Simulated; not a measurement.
# SrO (Fm-3m): C_O, q = −1, part 2 of 2

One charge state (−1) of a substitutional impurity in SrO (Fm-3m), run in a cell of 54 host atoms with 1 O taken out and 1 C put in.

Plane-wave PAW DFT, r2SCAN; relaxation and single points of a defect supercell at fixed charge in a uniform background.

So far: The starting structure; Relaxation, r2SCAN.

## 2. Relaxation, r2SCAN (continued)

Level of this step: plane-wave PAW DFT, r2SCAN; relaxation of all atoms of a defect supercell at fixed charge in a uniform background; PAW set soft_1.

The steps of the relaxation:

```tsv
step	energy less that of the first step (eV)	largest force component (eV/Å)
1	0.0000	0.6312
2	1.0535	1.1832
3	-0.5723	0.1829
4	-0.5862	0.1424
5	-0.5979	0.1040
6	-0.6054	0.0435
7	-0.6073	0.0724
8	-0.6088	0.0174
9	-0.6088	0.0175
```

Relaxation step 2 was tried and not accepted.

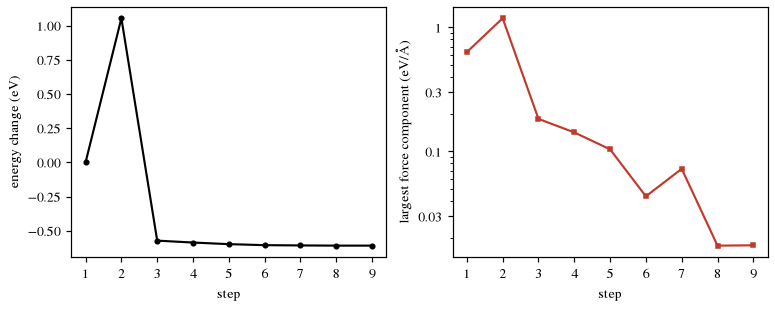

Energy and largest force along the relaxation.

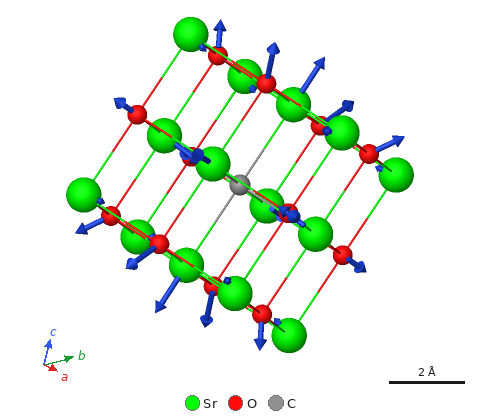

Displacements in the relaxation from the typed sites near the centre, exaggerated, the mean shift taken out; the longest in the cell stands for 0.07 Å.

The atoms that moved most (Å, from the sites as typed, ahead of the random displacement, the mean shift of all atoms taken out):

```tsv
atom	dx	dy	dz	length
O22	0.051	-0.051	0.000	0.072
O10	-0.051	0.051	0.000	0.072
O54	0.049	0.049	-0.003	0.069
O50	-0.049	-0.049	0.003	0.069
Sr45	-0.003	0.065	-0.001	0.065
Sr31	0.002	-0.065	0.001	0.065
Sr33	0.064	-0.003	-0.002	0.064
Sr43	-0.064	0.003	0.002	0.064
```

The largest force component ends at 0.0175 eV/Å, within the tolerance of 0.02 eV/Å. The energy fell by 0.61 eV, counted from the randomly displaced start.

Neighbours of C52 at the end:

```tsv
atom	distance (Å)
Sr27	2.529
Sr49	2.529
Sr43	2.644
Sr33	2.644
Sr31	2.645
Sr45	2.645
O48	3.690
O38	3.690
O36	3.691
O14	3.691
O46	3.695
O40	3.696
O34	3.697
O16	3.698
O50	3.717
O54	3.718
```

## 3. Single point

The relaxed structure is kept and the sampling changed to a 2×2×2 shifted mesh. This run also reports how far each state near the gap is spread, and the spin density at the nuclei.

The sampling is now a 2×2×2 shifted mesh.

Contents of qm1_M1.point/input.yaml:

```yaml
crystal:
  checkpoint: "../qm1_M1.relax.run"
  host: checkpoint
total_charge: -1
basis:
  ecutwfc: 500
  xc_grid: 2
hamiltonian:
  xc: r2scan
  pseudopotentials: { kind: paw, paw: { folder: soft_1 } }
kpoints:
  mp_grid: { grid: [2, 2, 2], shift: [0.5, 0.5, 0.5] }
magnetization:
  spin_polarized: true
  initial_magnetization: 1
  spin_locking: { lock_magnetization: hard }
scf:
  occupations: { method: fermi_dirac, width: 0.01 }
  max_iter: 80
output:
  forces: true
  eigenvalues: true
  charged_corrections:
    epsilon: 3.86
    static_epsilon: 21.43
    defect_position: [0.666667, 0.666667, 0.333333]
  eigenstates: { localisation: true }
  populations: true
  efg: {}
checkpoint:
  read: "../qm1_M1.relax.run"
  write: "../qm1_M1.point.run"
  compress: false
  write_wavefunctions: false
  write_every: 100000
```

Launch:

```console
dft run input.yaml --threads 4 --pin off --max-ram 15073MiB --backend cpu --events-out ev --progress --plain --runs-dir out
```

Numbers of over 12 decimals in the logs are rounded to 6 here.

Output:

```text
[...]
crystal.checkpoint: the structure is that of <dir>, a `relax` run, at its step 9: its result, under r2scan at a charge of -1 e; 54 atoms read, 0 with a starting moment; crystal.structure_sha256 for this input is
Sr: output.efg is read without spin–orbit coupling, which moves field gradients at and beside such atoms by some per cent and up to a factor of two; PAW files take it under magnetization.noncollinear and magnetization.spin_orbit
[...]
Crystal: 54 atoms, lattice volume = 927.516 Å³
Basis set: ecut = 500 eV, 23505 PW (Γ), exchange–correlation on 160×160×160 points (8 copies of the dense FFT grid, shifted against one another)
Bands: 270, of which v1, the nominal top of the filled ones, is band 216 counted from 1 (215 counted from 0)
Symmetry: 1 space group operations
[...]
k-points: 4 of 8 (time reversal used)
[...]
Stability of the state it starts from, as read at its close in the collinear treatment: not read, because the mixer in use, unlike msr1, does not test its closes by its own steps (another_mixer); its run was given moments
Starting moments: Σ|m| = 1 μB on 54 of 54 sites; this step starts from the density that it was given
[...]
SCF iter   1: F=—  HF=-111097.734460 eV  |F-HF|=—  |Δ(HF+E_count)|=         —  Δρ=3.32e-4 (↑3.32e-4 ↓3.32e-4)  dr2=4.50e-3  dr2_τ=5.51e-5  dr2_m=6.50e-5  M=1.000 μB ∫|m|=1.124 μB  β_m=1.20  ethr=5.43e-7  ⟨swp⟩=13.1  Hψ=21790  notcnv=0  defer=30
eigensolver tolerance schedule calibrated: the retry pair's looser diagonalisation under-reported the residual by θ = 0.48 (0.13/decade); [...]
[...]
SCF iter   2: F=—  HF=-111097.733944 eV  |F-HF|=—  |Δ(HF+E_count)|=   5.16e-4  Δρ=2.07e-4 (↑1.36e-4 ↓2.07e-4)  dr2=1.06e-3  dr2_τ=1.44e-5  dr2_m=4.16e-5  M=1.000 μB ∫|m|=1.124 μB  β_m=1.20  ethr=5.43e-7  ⟨swp⟩=2.6  Hψ=3308  notcnv=0  defer=27  κ⁻¹=1.0e0(r=1)
[...]
SCF iter  12: F=-111097.736617 eV  HF=-111097.736617 eV  |F-HF|=1.96e-9  |Δ(HF+E_count)|=   7.38e-8  Δρ=6.18e-7 (↑4.10e-7 ↓6.18e-7)  dr2=6.25e-9  dr2_τ=6.07e-11  dr2_m=6.28e-10  M=1.000 μB ∫|m|=1.123 μB  ethr=8.02e-12  ⟨swp⟩=6.5  Hψ=8230  notcnv=0
SCF 1 converged in 12 iterations: F = -111097.736617 eV  dr2 = 6.25e-9
[...]
this state was not tested for a lower state beside it, because the mixer in use, unlike msr1, does not test its closes by its own steps (another_mixer; see scf.mixing.algorithm and scf.lower_state_search)
SCF converged after 12 iterations
Magnetization: 1.0000 μB (216.0000 up, 215.0000 down)
Absolute magnetization: 1.1215 μB (∫|ρ↑−ρ↓|, with the PAW one-centre terms)
[...]
Per-site moments (μB) at R_I (Å): [(-6.851979464043631e-5, 1.044778), (0.00968491, 1.058442), (-6.85149569393554e-5, 1.044665), [... 51 left out ...]
Free energy (F): -111097.736617 eV
[...]
Internal energy: -111097.736617 eV  (E = F + TS)
E sigma→0 (E₀):  -111097.736617 eV
Fermi energy:    10.477184 (↑ 10.590225, ↓ 10.477184) eV
[...]
--- Forces (eV/Å), atoms counted from 1 ---
  atom   1  Sr    -0.00642410    -0.00747727     0.00457349
  atom   2  O      0.00662302     0.00674179     0.00704605
  [... 24 atoms left out ...]
  atom  27  Sr     0.02198025     0.02603674    -0.02393586
  [... 3 atoms left out ...]
  atom  31  Sr    -0.01237546    -0.01998381     0.00637893
  [... 1 atom left out ...]
  atom  33  Sr     0.02448394     0.01477492    -0.00278826
  [... 2 atoms left out ...]
  atom  36  O      0.00750233    -0.00904937    -0.00609087
  [... 1 atom left out ...]
  atom  38  O      0.00790055    -0.01264912     0.00360137
  [... 4 atoms left out ...]
  atom  43  Sr    -0.02734784    -0.01477222     0.00299153
  [... 1 atom left out ...]
  atom  45  Sr     0.01507857     0.01777940    -0.00583860
  [... 2 atoms left out ...]
  atom  48  O     -0.00713363     0.01318800    -0.00416716
  atom  49  Sr    -0.02133182    -0.02605482     0.02433769
  [... 2 atoms left out ...]
  atom  52  C      0.00065827     0.00114425    -0.00085733
  [... 2 atoms left out ...]
  max |Σ_I F_I| component: 5.75e-3 eV/Å
--- PAW observables at the nuclei: V_zz in 10²¹ V/m², potentials from the cell's mean, atoms counted from 1 ---
  [... 52 lines on atoms farther from the defect left out ...]
  atom  27  Sr V_zz =    -0.746788   η = 0.0444   by run symmetry: allowed
            electrostatic potential = -5511.373987 V   contact ρ = 414136.123287 e/Å³   contact ρ_s (e/Å³): all electrons +2.886099, valence +2.763037
  [... 6 lines on atoms farther from the defect left out ...]
  atom  31  Sr V_zz =    -7.644212   η = 0.0086   by run symmetry: allowed
[...]
atom  33  Sr V_zz =    -7.669648   η = 0.0177   by run symmetry: allowed
[...]
atom  36  O  V_zz =    -0.472736   η = 0.0843   by run symmetry: allowed
[...]
atom  38  O  V_zz =    -0.467320   η = 0.0964   by run symmetry: allowed
[...]
atom  43  Sr V_zz =    -7.665204   η = 0.0133   by run symmetry: allowed
[...]
atom  45  Sr V_zz =    -7.645688   η = 0.0103   by run symmetry: allowed
[...]
atom  48  O  V_zz =    -0.467957   η = 0.0900   by run symmetry: allowed
[...]
atom  49  Sr V_zz =    -0.741354   η = 0.0436   by run symmetry: allowed
[...]
atom  52  C  V_zz =    +4.916044   η = 0.0031   by run symmetry: allowed
[...]
--- Charged-cell corrections in eV (Makov–Payne, q = -1.000 e, ε = 3.860 of the electrons, 21.430 with the ions) ---
[...]
E_corr1          = +0.552417  (monopole, q²α_M/2εL)
  F Makov-Payne    = n/a  (the rows are of the electrons' constant alone; dft place-levels tells what screens the charge)
[...]
--- Band table (eV; the first three rows and the last of 8) ---
[...]
[... further k-points left out ...]
--- Löwdin populations: 54 sites ---
  site symbol       q [e]    m [muB]
     0     Sr      8.3336    -0.0000
     1      O      7.3781     0.0092
  [... 24 atoms left out ...]
    26     Sr      8.3298     0.0286
  [... 3 atoms left out ...]
    30     Sr      8.3685    -0.0039
  [... 1 atom left out ...]
    32     Sr      8.3684    -0.0039
  [... 2 atoms left out ...]
    35      O      7.3788     0.0023
  [... 1 atom left out ...]
    37      O      7.3787     0.0023
  [... 4 atoms left out ...]
    42     Sr      8.3684    -0.0039
  [... 1 atom left out ...]
    44     Sr      8.3685    -0.0039
  [... 2 atoms left out ...]
    47      O      7.3787     0.0023
    48     Sr      8.3298     0.0286
  [... 2 atoms left out ...]
    51      C      5.8476     0.8745
  [... 2 atoms left out ...]
  spilling = 0.018874 (of n_electrons = 431.000000)
```

It took 3.5 min on 4 threads of Intel Xeon Platinum 8223CL at 3.00GHz (Skylake/Cascade Lake), shared host; peak memory 6.5 GiB.

Under r2SCAN at a 2×2×2 shifted mesh the largest force component on this structure is 0.03 eV/Å.

States next to the filling edge at the first k-point, on the run's own zero (eigenstates.tsv). The participation number counts the atoms that a state is spread over, of 54; bands count from 0.

```tsv
spin	band	energy (eV)	occupation	participation	largest share on	share
down	209	7.289	1.00	25.5	O54	0.08
down	210	7.310	1.00	20.9	O22	0.08
down	211	7.365	1.00	27.9	O4	0.05
down	212	7.368	1.00	25.8	O54	0.06
down	213	9.930	1.00	2.3	C52	0.65
down	214	9.952	1.00	2.3	C52	0.66
down	215	11.052	0.00	2.9	C52	0.57
down	216	11.754	0.00	48.8	Sr35	0.03
down	217	11.767	0.00	48.9	Sr27	0.03
down	218	11.815	0.00	49.4	Sr25	0.03
down	219	12.256	0.00	48.8	Sr5	0.03
up	210	7.307	1.00	21.3	O22	0.07
up	211	7.364	1.00	27.6	O4	0.05
up	212	7.365	1.00	24.8	O54	0.06
up	213	8.859	1.00	2.0	C52	0.69
up	214	9.654	1.00	2.2	C52	0.67
up	215	9.674	1.00	2.2	C52	0.67
up	216	11.742	0.00	49.1	Sr35	0.03
up	217	11.760	0.00	49.1	Sr29	0.03
up	218	11.795	0.00	49.3	Sr25	0.03
up	219	12.236	0.00	48.8	Sr27	0.03
up	220	12.251	0.00	48.9	Sr31	0.03
```

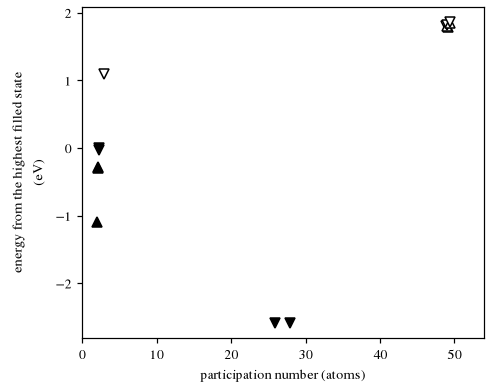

States next to the filling edge at the first k-point: energy against spread. Filled marks are occupied, open marks empty; triangles up and down are the spins.

Under r2SCAN at the first k-point of a 2×2×2 shifted mesh, the highest filled state is spin down, spread over 2 of 54 atoms, and the lowest empty one, 1.10 eV above it, is spin down, spread over 3 of 54 atoms.

Valence electrons by atom (Löwdin), nearest atoms first, with the excess over far atoms of the same element, which can also hold differences between inequivalent host sites (the log counts sites from 0):

```tsv
atom	distance from the centre (Å)	electrons	excess
C52	0.01	5.848	-
Sr27	2.53	8.330	-0.004
Sr49	2.53	8.330	-0.004
Sr33	2.64	8.368	0.035
Sr31	2.64	8.369	0.035
Sr45	2.65	8.369	0.035
Sr43	2.65	8.368	0.035
O36	3.69	7.379	-0.001
```

The largest moments in the atoms' spheres: C52 0.60, Sr27 0.04, Sr49 0.04, O30 0.01, O2 0.01, O38 0.00 μB.

Contact couplings A = (2/3) μ0 ge μB gN μN ρs / (2S h), for each element's most abundant magnetic isotope:

```tsv
atom	isotope	distance from the centre (Å)	contact spin density (e/Å³)	A (MHz)
Sr27	87Sr	2.53	2.89	-83.1
Sr49	87Sr	2.53	2.89	-83.1
C52	13C	0.01	0.291	48.4
Sr43	87Sr	2.65	-0.287	8.3
Sr45	87Sr	2.65	-0.286	8.2
Sr33	87Sr	2.64	-0.286	8.2
Sr31	87Sr	2.64	-0.286	8.2
O30	17O	5.14	0.0674	-6.1
O2	17O	5.15	0.0671	-6.0
Sr5	87Sr	7.74	0.0339	-1.0
```

From the caveats of place-levels on the r2SCAN run of this state at a 2×2×2 shifted mesh, each cut to its opening words:

- charge −1 (1 μB): its alignment with the host at atomic sites is doubtful: the cell is too small to show whether the defect's potential has decayed: take a larger one
- charge −1 (1 μB): flagged: stability check not made

## 4. Summary of results

| Property | Result |
| --- | --- |
| charge | −1 |
| total moment | 1.00 μB, locked in the input |
| energy gained in the first finished relaxation of this state as set up | 0.61 eV, from the randomly displaced start |
| largest displacement from the ideal sites | 0.07 Å |
| neighbours of C52 | Sr 2.53, Sr 2.53, Sr 2.64, Sr 2.64, Sr 2.64, Sr 2.65 Å |
| correction by place-levels, image charge and alignment (r2SCAN) | 0.10 eV |
| move of C52 off its site | 0.00 Å |
| highest filled state at the first k-point | spin down, spread over 2 of 54 atoms |
| lowest empty state at the first k-point | 1.10 eV above it, spin down, spread over 3 of 54 atoms |
| largest moment in an atom's sphere | 0.60 μB on C52 |
| largest contact hyperfine coupling | -83 MHz (87Sr, Sr27) |

What this shows: At charge −1 the cell relaxes by 0.61 eV from its start (a figure that depends in part on that start) in its first finished relaxation; after the last one (r2SCAN) atoms stand up to 0.07 Å from the ideal sites; at the first k-point the highest filled state is spread over 2 of 54 atoms and the lowest empty one lies 1.10 eV above it. place-levels (r2SCAN) holds charge −1 at 1 μB, and puts (0/−1) at 2.62 eV and (−1/−2) at 3.57 eV above the valence top, with a gap of 3.80 eV. The energy fell by 0.609 eV from the randomly displaced start; against the sites as typed, O22 ends farthest off, by 0.07 Å, once the mean shift is taken out. Against a neutral run at the same places, place-levels reads the difference in charge as narrow (1.33 Å where it is widest against the cell, wide from 1.55 Å); the carrier so read can be that of either run. Limits: r2SCAN makes the gap too small and tends to spread out bound carriers.

[Logs are printed without paths, hosts, clocks, repeated set-up lines and the standing remarks that a program may print on its own settings, such as how far it seeks lower states.]

[Hosts, paths, dates, database ids (printed as entryN), source tags and the programs' standing remarks are cut or masked in the printed files.]

[A defect's name tells the site on which it was built; relaxed atoms can leave that site.]

[For some hosts the program warned that the k-mesh of the response run may be too coarse for force constants and the static dielectric constant; such warnings are not shown here.]
